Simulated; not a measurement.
# Bands by layer and vacuum level of the (110) face of bcc K (4-atom slab)

How far below the vacuum do the levels of the (110) face of bcc K (4-atom slab) lie, and where along the normal do they sit?

Program: an electronic-structure code. Level of theory: DFT, PBEsol, plane-wave PAW, default files, scalar-relativistic. Results are calculated unless marked as measured.

### Step 1. Set-up

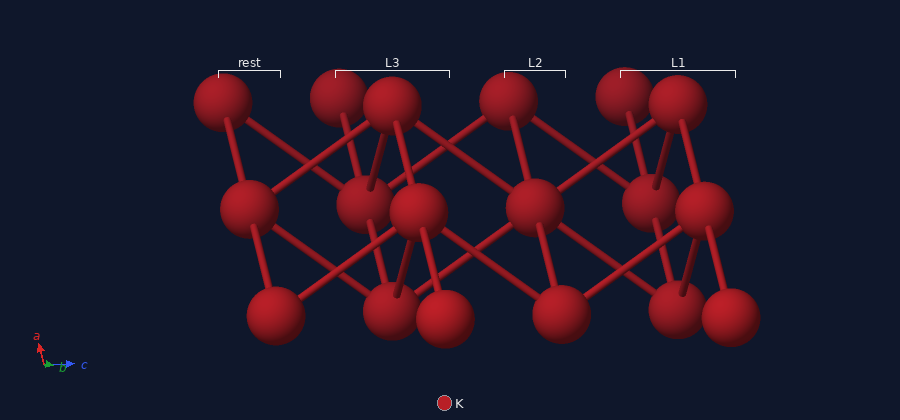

The starting structure, seen from the side, with the c axis across the page (potassium red). 2×1×1 cells are drawn. Some periodic images of atoms are drawn too.

The cell holds 4 atoms: 4 K. Cell: a = 4.525 Å, b = 7.389 Å, c = 24.084 Å, α = 90.0°, β = 90.0°, γ = 144.7°. It derives from K. How the cell was made: stoichiometric; both faces alike. Regions: L1, 1 atom (1 K); L2, 1 atom (1 K); L3, 1 atom (1 K); rest, 1 atom (1 K). Vacuum lies along c.

Coordinates:

```cif
data_structure
_symmetry_space_group_name_H-M 'P 1'
_symmetry_Int_Tables_number 1
_cell_length_a 4.5250
_cell_length_b 7.3893
_cell_length_c 24.0839
_cell_angle_alpha 90.000
_cell_angle_beta 90.000
_cell_angle_gamma 144.736
_cell_volume 464.93
loop_
_atom_site_label
_atom_site_type_symbol
_atom_site_fract_x
_atom_site_fract_y
_atom_site_fract_z
_atom_site_occupancy
K1 K 0.00000 0.00000 0.73011 1
K2 K 0.00000 0.50000 0.57670 1
K3 K 0.00000 0.00000 0.42330 1
K4 K 0.00000 0.50000 0.26989 1
```

### Step 2. Relaxing the atoms

Levels and vacuum steps follow bond lengths, so the atoms are relaxed first. 2 atoms are held to stand for the bulk.

input.yaml reads:

```yaml
crystal:
  lattice:
    - [4.5249827348, 0.0, 0.0]
    - [-6.033310313, 4.2661946353, 0.0]
    - [0.0, 0.0, 24.0838987951]
  atoms:
    - { symbol: K, position: [1.0, 1.0, 0.730110143] }
    - { symbol: K, position: [1.0, 0.5, 0.576703381] }
    - { symbol: K, position: [1.0, 1.0, 0.423296619] }
    - { symbol: K, position: [1.0, 0.5, 0.269889857] }
kpoints:
  mp_grid: { grid: [12, 12, 1] }
scf:
  occupations: { method: fermi_dirac, width: 0.05 }
  n_extra_bands: 8
hamiltonian:
  xc: pbesol
  pseudopotentials: { kind: paw }
output:
  forces: true
  write_potential: true
  volumetric_format: []
relax:
  f_tol: 0.03
  max_steps: 45
  constraints: [{ sites: [1, 2] }]
```

On the command line:

```sh
$ dft run input.yaml --threads 4 --pin off --max-ram 10240MiB --backend cpu --events-out ev --progress --plain --runs-dir out
```

Numbers of over 12 decimals in the logs are rounded to 6 here.

What it wrote:

```text
scf.n_extra_bands = 8 over 18 filled bands (N_el = 36.0): the run solves 26 bands
Engine: dft, x86_64-unknown-linux-gnu
Pseudopotentials: kind: paw
Pseudopotential: K, paw, valence charge 9, recommended cutoff 420 eV (normal), K.paw
Functional definition: PBEsol
  exchange = pbesol_x
  correlation = pbesol_c
Crystal: 4 atoms, lattice volume = 464.927 Å³
Basis set: ecut = 420 eV, 9121 PW (Γ), exchange–correlation on 64×100×324 points (8 copies of the dense FFT grid, shifted against one another)
Bands: 26, of which v1, the nominal top of the filled ones, is band 18 counted from 1 (17 counted from 0)
Symmetry: 8 space group operations
Space group: Cmme (ITA 67), of the structure as read, at distance tolerance 7.7e-5 Å
k-points: 43 of 144
Non-local potential: K, projectors of the file, l = 0: 3, l = 1: 2, l = 2: 2
PAW form: soft (Blöchl's): semilocal exchange-correlation on the pseudo side does not see the compensation charge
PAW frozen core: K, regenerated for the run's functional, and the local potential with it (the file was generated under x = pbe(κ = 0.804, μ = 0.219515), c = pbe(β = 0.066725))
PAW one-centre angular grid: K, 110 points (default); XC on 64 Gauss nodes
Initial density: superposition of atomic densities (neutral atoms: chi_scale 0, normalization atom), corrected by the library's trained network
Initial wavefunctions: pseudopotential atomic-orbital guess
Functional: x = pbesol(κ = 0.804, μ = 0.123457), c = pbesol(β = 0.046)
SCF iter   1: F=—  HF=-6063.844460 eV  |F-HF|=—  |Δ(HF+E_count)|=         —  Δρ=1.17e-3  dr2=1.65e-1  ethr=1.77e-3  ⟨swp⟩=8.7  Hψ=6307  notcnv=0  defer=5
preconditioner: auto → LDOS  [metal: Δε(μ)=0.015 eV  Ē_g=2.411 eV  σ=0.050 eV  W_gap=0.08  n_scr=50 (ndim 8)  ℏωp=3.4 eV  f_vac=0.344  D(μ)=3.34/eV (n_scr^D=8)  β→1.0]
SCF iter   2: F=—  HF=-6063.833774 eV  |F-HF|=—  |Δ(HF+E_count)|=   1.07e-2  Δρ=4.49e-4  dr2=2.30e-3  ethr=4.57e-4  ⟨swp⟩=2.2  Hψ=1629  notcnv=0  defer=28
SCF iter   3: F=—  HF=-6063.833660 eV  |F-HF|=—  |Δ(HF+E_count)|=   1.13e-4  Δρ=3.51e-4  dr2=6.45e-4  ethr=6.39e-6  ⟨swp⟩=2.0  Hψ=1773  notcnv=0  defer=31
SCF iter   4: F=—  HF=-6063.833500 eV  |F-HF|=—  |Δ(HF+E_count)|=   1.61e-4  Δρ=5.89e-5  dr2=4.02e-5  ethr=1.79e-6  ⟨swp⟩=2.0  Hψ=1752  notcnv=0  defer=31
iter 5 did not close the SCF: its close was put off for the readings that it lacked (scf_convergence_deferred on its scf_iter line)
SCF iter   5: F=-6063.833497 eV  HF=-6063.833502 eV  |F-HF|=4.65e-6  |Δ(HF+E_count)|=   2.26e-6  Δρ=3.87e-5  dr2=9.49e-6  ethr=1.12e-7  ⟨swp⟩=2.0  Hψ=1680  notcnv=0  defer=31
SCF iter   6: F=-6063.833501 eV  HF=-6063.833501 eV  |F-HF|=3.17e-8  |Δ(HF+E_count)|=   8.82e-7  Δρ=3.93e-6  dr2=2.32e-7  ethr=2.64e-8  ⟨swp⟩=8.5  Hψ=7713  notcnv=0
SCF 1 converged in 6 iterations: F = -6063.833501 eV  dr2 = 2.32e-7
  greatest PAW one-centre occupation: 0.987 electrons in one spin orbital (limit 2), on the K atom at site 3 (counted from 0), in its partial waves of l = 0
relax step   1: F+E_penalty+E_count = -6063.83350109 eV  Δ(F+E_penalty+E_count) = +0.000e0 eV  max|allowed force component| = 1.292e-2 eV/Å  Δτ_max = 0.0000 Å  (6 SCF iters, dr2 threshold 2.25e-5 eV, accepted)
Initial density: handed on by an earlier stage of this run
Initial wavefunctions: those handed on with the density
iter 1 solved again at ethr=6.45e-10 eV; its pass at ethr=3.10e-3 eV (dr2=2.32e-7 eV) is discarded
SCF iter   1: F=—  HF=-6063.833480 eV  |F-HF|=—  |Δ(HF+E_count)|=         —  Δρ=3.94e-6  dr2=2.32e-7  ethr=6.45e-10  ⟨swp⟩=1.0  Hψ=3273  notcnv=0  defer=28
preconditioner: auto → LDOS  [metal: Δε(μ)=0.072 eV  Ē_g=2.391 eV  σ=0.050 eV  W_gap=0.34  n_scr=50 (ndim 8)  ℏωp=3.4 eV  f_vac=0.352  D(μ)=3.28/eV (n_scr^D=8)  β→1.0]
SCF iter   2: F=-6063.833501 eV  HF=-6063.833501 eV  |F-HF|=6.92e-9  |Δ(HF+E_count)|=   2.16e-5  Δρ=1.84e-6  dr2=6.32e-8  ethr=2.78e-10  ⟨swp⟩=6.3  Hψ=6335  notcnv=0
SCF 2 converged in 2 iterations: F = -6063.833501 eV  dr2 = 6.32e-8
relax step   2: F+E_penalty+E_count = -6063.83350111 eV  Δ(F+E_penalty+E_count) = -2.012e-8 eV  max|allowed force component| = 1.291e-2 eV/Å  Δτ_max = 0.0000 Å  (2 SCF iters, accepted)
NSCF: frozen V_eff on 43 k-points
the band table was solved once a step of the walk had ended and its energy, with any forces and stress, was formed, with the checks that follow a solve (6934 applications of the Hamiltonian). They found nothing against the state; the energy, forces and stress were not computed again (output.eigenvalues in the input reference)
WARN: The output density's exchange-correlation potential varies sharply where the density is thin. Do not read a vacuum level from v_tot or v_xc, or from such a field of the output density. On a cell that repeats whose density bears no net charge and no dipole along the vacuum's axis use v_es (v_loc + v_h of the components); under efield.dipole_correction with no amplitude use v_es + v_field, which holds any externa [...]
SCF converged after 2 iterations
Free energy (F): -6063.833501 eV
Harris-Foulkes:  -6063.833501 eV  (|F-HF|=6.92e-9)
Internal energy: -6063.806340 eV  (E = F + TS)
E sigma→0 (E₀):  -6063.819921 eV
Entropy (-TS):   -0.027161 eV (-6.790 meV/atom)
Fermi energy:    0.261228 eV
--- Per-component energies (eV) ---
  E_band       = -624.828219
  E_kinetic    = 1007.335205
  E_local      = -6939.248037  (includes V_loc(G=0)·N_el)
  E_nonlocal   = 55.330955
  E_hartree    = 3007.775823
  E_xc         = -527.478125
  E_vxc        = -646.132962  (∫ρ·V_xc dr)
  E_paw        = -3047.245266  (= ΣΔE_a)
  E_vpaw       = -117.661170  (= ΣTr[D̂ρ^β])
  E_aug_tail   = -0.000013  (compensation charges beyond the density's cutoff)
  E_ewald      = 379.291579
  E_core_change = 0.431541  (= ΣΔE_core)
  E_smearing   = -0.027161  (= −TS)
  E_closure    = -0.000000  (closes the sum)
  Σ components = -6063.833501   (vs F -6063.833501, Δ=0.00e0)
--- Forces (eV/Å), atoms counted from 1 ---
  atom   1  K      0.00000000    -0.00000000    -0.01291325
  atom   2  K     -0.00000000    -0.00000000     0.00884454
  atom   3  K      0.00000000     0.00000000    -0.00884454
  atom   4  K     -0.00000000     0.00000000     0.01291325
  max |Σ_I F_I| component: 1.73e-18 eV/Å
--- Band table (eV; the first three rows and the last of 43) ---
  k-point 0: bands = [... 14 lower, -15.2068, -15.2067, -1.8021, -1.4284, -0.8036, -0.0135, 0.8936, 1.5633, ... 4 higher]
  k-point 1: bands = [... 14 lower, -15.2087, -15.2085, -1.7361, -1.3637, -0.7405, 0.0481, 0.9342, 1.6140, ... 4 higher]
  k-point 2: bands = [... 14 lower, -15.2123, -15.2102, -1.5404, -1.1722, -0.5541, 0.2293, 1.0554, 1.7594, ... 4 higher]
  k-point 42: bands = [... 14 lower, -15.2401, -15.2153, 0.8479, 1.0335, 1.2144, 1.2262, 1.5866, 1.6895, ... 4 higher]
--- Relaxed structure (2 steps of the walk, 2 accepted, 0 SCFs on fresh bases) ---
  F+E_penalty+E_count = -6063.83350111 eV   max|allowed force component| = 1.291e-2 eV/Å
  atoms:
    - { symbol: K, position: [1.0, 1.0, 0.730110143] }
    - { symbol: K, position: [1.0, 0.500000, 0.576703381] }
    - { symbol: K, position: [1.0, 1.0, 0.423297] }
    - { symbol: K, position: [1.0, 0.500000, 0.269889857] }
```

Wall time 13 s (4 threads of Intel Xeon Platinum 8488C (Sapphire Rapids), shared host); peak memory 1 GiB; 48 s of CPU time.

Hardly anything moved in the relaxation; the energy changed by under 0.2 meV an atom.

This step gave:

- free energy: -6063.8335 eV
- energy at zero smearing: -6063.8199 eV
- smearing term TS: 0.02716 eV
- Fermi energy: 0.2612 eV
- symmetry operations: 8
- work function, upper face: 2.423 eV
- work function, lower face: 2.423 eV

[end of part 1 of 3]

[Logs are printed without paths, hosts, clocks, repeated set-up lines and the standing remarks that a program may print on its own settings, such as how far it seeks lower states.]

[Hosts, paths, dates, database ids (printed as entryN), source tags and the programs' standing remarks are cut or masked in the printed files.]

[Maps of the electrostatic potential energy from the program leave out the sawtooth potential of an applied field or a dipole correction, so their vacuum need not be flat; work functions include it.]
